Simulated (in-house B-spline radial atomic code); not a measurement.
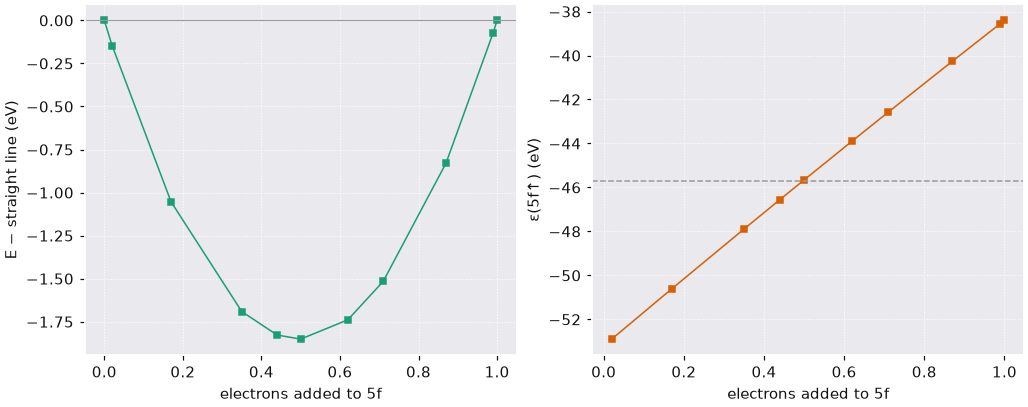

The calculation used an in-house B-spline radial code at this level: scalar-relativistic (spin-free one-electron X2C) LDA (Slater, VWN5), spin-polarised, spherical fractional occupations, Fermi nucleus, basis-set limit. The occupation of the 5f shell is varied from Pa⁵⁺ ([Rn]) to Pa⁴⁺ ([Rn] 5f1 (high spin)), with spherical fractional occupations. The plot shows the total energy less the straight line between the end points, and the eigenvalue of 5f↑ (the dashed line is minus the energy to take the whole electron out).

> What does the shape say about the method?

The curve is convex (below the straight line), with the largest deviation among the points computed, −1.85 eV, at 0.5. The end points differ by 45.7 eV, the energy to take the electron out. The eigenvalue, which is the slope of the energy (Janak's theorem), moves from −52.9 eV at 0.02 to −38.4 eV at 1; for a straight line it would stay constant, and a parabola would sag by an eighth of this change, scaled to a whole electron, 1.85 eV. Convexity is the mark of the delocalisation error, which puts fractional charges too low; for p, d and f shells the spherical spreading of the fraction adds to it.

Timing: 11 timed runs behind this needed 0.2 to 0.35 s of wall time each (median 0.22 s), on one thread (processor not recorded).
